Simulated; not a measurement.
# Run report: Si$_{2}$NH$_{9}$, single-point calculation

System: Si$_{2}$NH$_{9}$, SMILES N.[SiH3][SiH3].
Method: RKS r2SCAN-D4/def2-TZVPPD.

The geometry is a complex of two molecules. The geometry comes from this level: PBE0-D4/def2-TZVP.

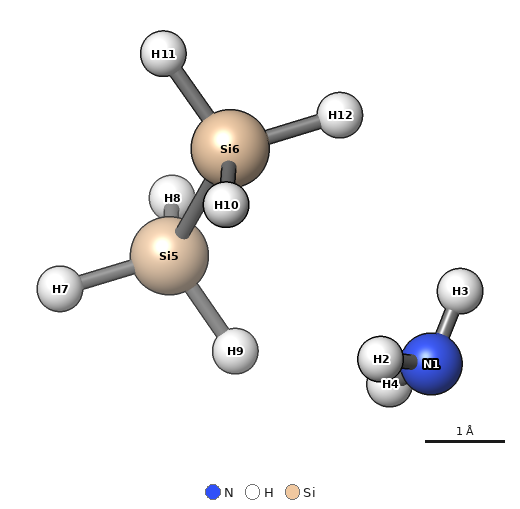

**Figure 1.** The structure (ball-and-stick view, seen at a tilt; atoms are numbered from 1 in the order of the input).

### Input
```yaml
crystal:
  periodic: [false, false, false]
  atoms:
    - {symbol: N, position_ang: [-0.057044, 0.124503, -2.639912]}
    - {symbol: H, position_ang: [0.921110, 0.110848, -2.379352]}
    - {symbol: H, position_ang: [-0.442196, 1.003093, -2.316479]}
    - {symbol: H, position_ang: [-0.517686, -0.615796, -2.125582]}
    - {symbol: Si, position_ang: [-0.519115, -1.105635, 1.349755]}
    - {symbol: Si, position_ang: [0.542802, 0.949935, 1.005655]}
    - {symbol: H, position_ang: [0.398908, -2.044060, 2.048677]}
    - {symbol: H, position_ang: [-1.737374, -0.918590, 2.182043]}
    - {symbol: H, position_ang: [-0.923176, -1.719408, 0.055834]}
    - {symbol: H, position_ang: [1.778768, 0.776274, 0.196645]}
    - {symbol: H, position_ang: [0.917693, 1.540499, 2.319043]}
    - {symbol: H, position_ang: [-0.362790, 1.898538, 0.303674]}
basis:
  gaussian: {orbitals: "def2-TZVPPD.json"}
hamiltonian: {xc: r2scan, dispersion: d4}
```

Machine: 4 threads of Arm Neoverse V2, 23 GiB of memory available, shared host.

Launched with:
```bash
dft run in.yaml --threads 4 --pin off --events-out ev --progress --plain --max-ram 9574MiB
```

### Output
```
Functional definition: r2SCAN
  name "r2SCAN"
  cite "Furness, Kaplan, Ning, Perdew & Sun, J. Phys. Chem. Lett. 11, 8208 (2020) doi:10.1021/acs.jpclett.0c02405"
  cite "Furness, Kaplan, Ning, Perdew & Sun, J. Phys. Chem. Lett. 11, 9248 (2020) doi:10.1021/acs.jpclett.0c03077"
  parent r2scan
  parameter k0 = 0.174
  parameter k1 = 0.065
  parameter a1 = 4.9479
  exchange = r2scan_x(k0 = k0, k1 = k1, a1 = a1)
  correlation = r2scan_c
1320 factors; their error is unknown
mean field evaluation 1: about -17382.9005 eV, gradient 6.2e1 eV
mean field evaluation 2: about -17361.8429 eV, gradient 1.0e2 eV
mean field evaluation 4: about -17390.3322 eV, gradient 4.5e0 eV
mean field evaluation 8: about -17390.3872 eV, gradient 7.0e-2 eV
mean field evaluation 16: about -17390.3498 eV, gradient 4.8e-5 eV
mean field -17390.34982019 eV, -639.0835682895 hartree, gradient 4.8e-5 eV, S^2 0.000000; 0 other end points of the search recorded, 0 dependent functions left out
reference -17390.34983791 eV, -639.0835689405 hartree; 22, 22 occupied and 264, 264 virtual orbitals, 1320 factors
Total energy: -17390.40076352 eV, -639.0854404223 hartree
```

### Results in brief

```tsv
quantity	value
outcome	converged
total energy	−17390.4008 eV
mean-field energy	−17390.3498 eV
dispersion energy	−0.0509 eV
SCF solution under orbital rotations	stable
wall time	3.6 s (CPU time 13 s)
peak memory	0.41 GiB
```
